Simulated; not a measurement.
# HfC: spin Hall conductivity from Wannier functions

Aim: the intrinsic spin Hall conductivity of HfC and its change with filling.

Program: an electronic-structure code. Level of theory: PBE, plane waves, spinors with spin–orbit coupling; Wannier interpolation. Results are calculated unless marked as measured.

The database entry behind the starting cell differs from later determinations by our own check (about 0.2 % long), so it need not match the best structure at ambient conditions.

## 1. The starting structure

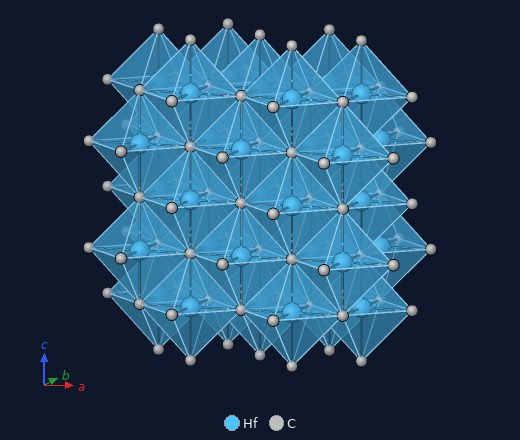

Start, viewed slightly off an axis; hafnium blue, carbon light grey. 2×1×2 cells are drawn. This picture shows the conventional cell, with its axes. Some periodic images of atoms are drawn too.

The cell is taken from the Crystallography Open Database. 

## 2. SCF on spinors

A spin Hall current needs spin–orbit coupling here, so the states are spinors from the start. The run fixes the density and the energy scale for the windows of the Wannier step. A path through the zone is solved too, as a test for the model.

Input file input.yaml:

```yaml
crystal:
  lattice:
    - [0.0, 2.325, 2.325]
    - [2.325, 0.0, 2.325]
    - [2.325, 2.325, 0.0]
  atoms:
    - { symbol: Hf, position: [0.5, 0.5, 0.5] }
    - { symbol: C, position: [0.0, 0.0, 0.0] }
kpoints:
  mp_grid: { grid: [6, 6, 6] }
  band_path:
    path:
      - [0.0, 0.0, 0.0]
      - [0.5, 0.0, 0.5]
      - [0.625, 0.25, 0.625]
      - [0.375, 0.375, 0.75]
      - [0.0, 0.0, 0.0]
      - [0.5, 0.5, 0.5]
    npoints: 15
scf:
  occupations: { method: fermi_dirac, width: 0.05 }
  n_extra_bands: 20
  max_iter: 120
hamiltonian:
  xc: pbe
magnetization:
  noncollinear: true
  spin_orbit: true
output:
  write_bands: true
  eigenvalues: true
checkpoint:
  write: ck
```

The run is started by

```sh
dft run input.yaml --threads 4 --pin off --max-ram 9216MiB --backend cpu --events-out ev --progress --plain --runs-dir out
```

Numbers of over 12 decimals in the logs are rounded to 6 here.

Output:

```text
scf.n_extra_bands = 20 over 30 filled bands (N_el = 30.0): the run solves 50 bands
Engine: dft, x86_64-unknown-linux-gnu
Pseudopotentials: kind: paw_fr
Pseudopotential: Hf, paw_fr, valence charge 26, recommended cutoff 420 eV (normal), Hf.paw#standard-fr
Pseudopotential: C, paw_fr, valence charge 4, recommended cutoff 420 eV (normal), C.paw#standard-fr
Functional definition: PBE
  parameter kappa = 0.804
  parameter beta = 0.066725
  exchange = pbe_x(kappa = kappa, mu = beta*pi^2/3)
  correlation = pbe_c(beta = beta)
non-collinear run that drives no moment, with spin-orbit: no starting moment large enough to seed its density (crystal.atoms[].spin), no starting occupations that ask for one, no magnetisation constraint and no magnetic field, so the semilocal B_xc is pinned to zero
Crystal: 2 atoms, lattice volume = 25.136 Å³
Basis set: ecut = 420 eV, 531 PW (Γ)
Bands: 50, of which v1, the nominal top of the filled ones, is band 30 counted from 1 (29 counted from 0)
Symmetry: 48 space group operations + 48 with time reversal
Magnetic group: BNS 225.117 (UNI 1619), of the structure as read, at distance tolerance 2.9e-5 Å
k-points: 16 of 216
Projection manifold: j_resolved (fully-relativistic pseudo-atomic orbitals)
Non-local potential: Hf, projectors of the file, l = 0: 3, l = 1: 4, l = 2: 4, l = 3: 6
Non-local potential: C, projectors of the file, l = 0: 2, l = 1: 4, l = 2: 2
PAW form: soft (Blöchl's): semilocal exchange-correlation on the pseudo side does not see the compensation charge
PAW one-centre angular grid: Hf, 590 points (default); XC on 64 Gauss nodes
PAW one-centre angular grid: C, 110 points (default); XC on 64 Gauss nodes
Initial density: superposition of atomic densities (chi_scale 0.1, normalization cell, long waves kept (reshape's long-wave potential 0.00 eV rms))
Initial wavefunctions: pseudopotential atomic-orbital guess
Functional: x = pbe(κ = 0.804, μ = 0.219515), c = pbe(β = 0.066725)
SCF iter   1: F=—  HF=-15993.400870 eV  |F-HF|=—  |Δ(HF+E_count)|=         —  Δρ=9.11e-2  dr2=2.85e0  dr2_m=0.00e0 (ungated)  ethr=3.10e-3  |M|=0.00e0 ∫|m|=0.00e0 μB  |m|>n=0.0e0 m-floor=0.0e0 τ_xc=0.0e0  β_m=0.30  ⟨swp⟩=5.8  Hψ=1790  notcnv=0  defer=70
preconditioner: auto → Kerker (q_TF=auto, 2.810 Å⁻¹)  [metal: Δε(μ)=0.132 eV  Ē_g=23.259 eV  σ=0.050 eV  W_gap=0.46  n_scr=14 (ndim 8)  ℏωp=39.2 eV  f_vac=0.000  D(μ)=0.53/eV (n_scr^D=0)]
spin=Noncollinear: Kerker preconditioning applied to the charge; magnetization (m_x, m_y, m_z) channels mix plain (no charge-response kernel on spin).
SCF iter   2: F=—  HF=-15992.992872 eV  |F-HF|=—  |Δ(HF+E_count)|=   4.08e-1  Δρ=5.61e-2  dr2=1.04e0  dr2_m=0.00e0 (ungated)  ethr=3.10e-3  |M|=0.00e0 ∫|m|=0.00e0 μB  |m|>n=0.0e0 m-floor=0.0e0 τ_xc=0.0e0  β_m=0.52  ⟨swp⟩=2.2  Hψ=527  notcnv=0  defer=204
SCF iter   3: F=—  HF=-15992.768342 eV  |F-HF|=—  |Δ(HF+E_count)|=   2.25e-1  Δρ=1.56e-2  dr2=3.60e-2  dr2_m=0.00e0 (ungated)  ethr=3.10e-3  |M|=0.00e0 ∫|m|=0.00e0 μB  |m|>n=0.0e0 m-floor=0.0e0 τ_xc=0.0e0  β_m=0.55  ⟨swp⟩=2.0  Hψ=501  notcnv=0  defer=202
SCF iter   4: F=—  HF=-15992.766931 eV  |F-HF|=—  |Δ(HF+E_count)|=   1.41e-3  Δρ=8.41e-3  dr2=8.55e-3  dr2_m=0.00e0 (ungated)  ethr=1.20e-4  |M|=0.00e0 ∫|m|=0.00e0 μB  |m|>n=0.0e0 m-floor=0.0e0 τ_xc=0.0e0  β_m=0.66  ⟨swp⟩=2.2  Hψ=724  notcnv=0  defer=194
SCF iter   5: F=—  HF=-15992.768616 eV  |F-HF|=—  |Δ(HF+E_count)|=   1.69e-3  Δρ=1.78e-3  dr2=3.73e-4  dr2_m=0.00e0 (ungated)  ethr=2.85e-5  |M|=0.00e0 ∫|m|=0.00e0 μB  |m|>n=0.0e0 m-floor=0.0e0 τ_xc=0.0e0  β_m=0.83  ⟨swp⟩=2.1  Hψ=620  notcnv=0  defer=194
SCF iter   6: F=—  HF=-15992.768468 eV  |F-HF|=—  |Δ(HF+E_count)|=   1.48e-4  Δρ=3.58e-4  dr2=3.26e-5  dr2_m=0.00e0 (ungated)  ethr=1.24e-6  |M|=0.00e0 ∫|m|=0.00e0 μB  |m|>n=0.0e0 m-floor=0.0e0 τ_xc=0.0e0  β_m=0.89  ⟨swp⟩=2.1  Hψ=455  notcnv=0  defer=194
SCF iter   7: F=—  HF=-15992.768471 eV  |F-HF|=—  |Δ(HF+E_count)|=   2.49e-6  Δρ=1.40e-4  dr2=4.91e-6  dr2_m=0.00e0 (ungated)  ethr=1.09e-7  |M|=0.00e0 ∫|m|=0.00e0 μB  |m|>n=0.0e0 m-floor=0.0e0 τ_xc=0.0e0  β_m=0.95  ⟨swp⟩=2.4  Hψ=597  notcnv=0  defer=194
SCF iter   8: F=—  HF=-15992.768470 eV  |F-HF|=—  |Δ(HF+E_count)|=   5.78e-7  Δρ=2.69e-5  dr2=1.52e-7  dr2_m=0.00e0 (ungated)  ethr=1.64e-8  |M|=0.00e0 ∫|m|=0.00e0 μB  |m|>n=0.0e0 m-floor=0.0e0 τ_xc=0.0e0  β_m=0.97  ⟨swp⟩=2.1  Hψ=542  notcnv=0  defer=194
SCF iter   9: F=-15992.768470 eV  HF=-15992.768470 eV  |F-HF|=8.25e-9  |Δ(HF+E_count)|=   6.73e-8  Δρ=6.24e-6  dr2=9.13e-9  dr2_m=0.00e0 (ungated)  ethr=3.33e-10  |M|=0.00e0 ∫|m|=0.00e0 μB  |m|>n=0.0e0 m-floor=0.0e0 τ_xc=0.0e0  ⟨swp⟩=11.2  Hψ=1922  notcnv=0
SCF 1 converged in 9 iterations: F = -15992.768470 eV  dr2 = 9.13e-9
  greatest PAW one-centre occupation: 0.998 electrons in one spin orbital (limit 2), on the Hf atom at site 0 (counted from 0), in its partial waves of l = 0
NSCF: frozen V_eff on 76 k-points
SCF converged after 9 iterations
Magnetization: |M| = 0.0000 μB,  M = (+0.0000, +0.0000, +0.0000) μB
Absolute magnetization: 0.0000 μB (∫|m|)
  site 0: m = (+0.0000, +0.0000, +0.0000) μB, |m| = 0.0000 μB  (R = 0.96 Å)
  site 1: m = (+0.0000, +0.0000, +0.0000) μB, |m| = 0.0000 μB  (R = 0.96 Å)
Free energy (F): -15992.768470 eV
Harris-Foulkes:  -15992.768470 eV  (|F-HF|=8.25e-9)
Internal energy: -15992.765002 eV  (E = F + TS)
E sigma→0 (E₀):  -15992.766736 eV
Entropy (-TS):   -0.003469 eV (-1.734 meV/atom)
Fermi energy:    20.046902 eV
--- Per-component energies (eV) ---
  E_band       = 111.566738
  E_kinetic    = 511.625165
  E_local      = -4986.148915  (includes V_loc(G=0)·N_el)
  E_nonlocal   = -1218.427606
  E_hartree    = 2357.310423
  E_xc         = -348.602128
  E_vxc        = -326.892169  (∫ρ·V_xc dr)
  E_paw        = -7045.081475  (= ΣΔE_a)
  E_vpaw       = 1416.794925  (= ΣTr[D̂ρ^β])
  E_aug_tail   = 0.000006  (compensation charges beyond the density's cutoff)
  E_ewald      = -5263.440471
  E_smearing   = -0.003469  (= −TS)
  E_closure    = -0.000000  (closes the sum)
  Σ components = -15992.768470   (vs F -15992.768470, Δ=0.00e0)
--- Band table (eV; the first three rows and the last of 16) ---
  k-point 0: bands = [... 26 lower, 21.2393, 21.2393, 21.2393, 21.2393, 21.3857, 21.3857, 21.3857, 21.3857, ... 16 higher]
  k-point 1: bands = [... 26 lower, 19.2838, 19.2838, 19.3342, 19.3342, 22.3218, 22.3218, 22.3540, 22.3540, ... 16 higher]
  k-point 2: bands = [... 26 lower, 17.6500, 17.6500, 17.7274, 17.7274, 23.7493, 23.7493, 24.1139, 24.1139, ... 16 higher]
  k-point 15: bands = [... 26 lower, 17.7330, 17.7330, 17.8262, 17.8262, 22.1475, 22.1475, 25.3527, 25.3527, ... 16 higher]
```

It took 4.9 s on 4 threads of Intel Xeon Platinum 8488C (Sapphire Rapids), shared host; peak memory 0.51 GiB.

The column dr2 measures how far the density is from self-consistency, as an energy; F and HF (Harris–Foulkes) agree once it is small.

This step gave:

```
Fermi energy : 20.05 eV
```

Electronic bands along the path, in eV, zero at the Fermi level; # counts the bands kept:

| point | #1 | #2 | #3 | #4 | #5 | #6 | #7 | #8 |
| --- | --- | --- | --- | --- | --- | --- | --- | --- |
| Γ | 1.01 | 1.01 | 1.19 | 1.19 | 1.19 | 1.19 | 1.34 | 1.34 |
| X | -2.64 | -2.64 | -1.71 | -1.71 | -0.13 | -0.13 | 0.21 | 0.21 |
| U | -3.50 | -3.50 | -2.66 | -2.66 | -1.53 | -1.53 | 1.67 | 1.67 |
| K | -3.50 | -3.50 | -2.66 | -2.66 | -1.53 | -1.53 | 1.67 | 1.67 |
| Γ | 1.01 | 1.01 | 1.19 | 1.19 | 1.19 | 1.19 | 1.34 | 1.34 |
| L | -6.07 | -6.07 | -2.97 | -2.97 | -2.89 | -2.89 | 5.32 | 5.32 |

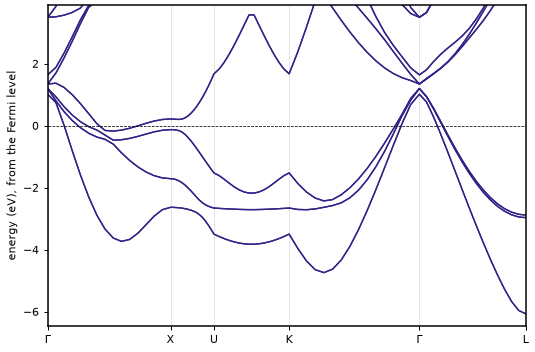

Electronic bands along the path.

The run, held to time reversal, converged; its Fermi energy lies at 20.05 eV on this program's zero.

## 3. Summary of results

```
Hall conductivities : none obtained
```

In words: No Hall value is taken from this chain: it ended before the sums over the zone.

[Logs and program files are shortened in this print: banners, set-up blocks, solver, clock and traceback lines can be left out without a mark of their own.]

[Logs are printed without paths, hosts, clocks, repeated set-up lines and the standing remarks that a program may print on its own settings, such as how far it seeks lower states.]

[Hosts, paths, dates, database ids (printed as entryN), source tags and the programs' standing remarks are cut or masked in the printed files.]

[Where a cell is said to come from a database of computed structures, the database is the Materials Project.]

[Lattice constants of own cells that a recipe calls measured were typed without a cited source.]
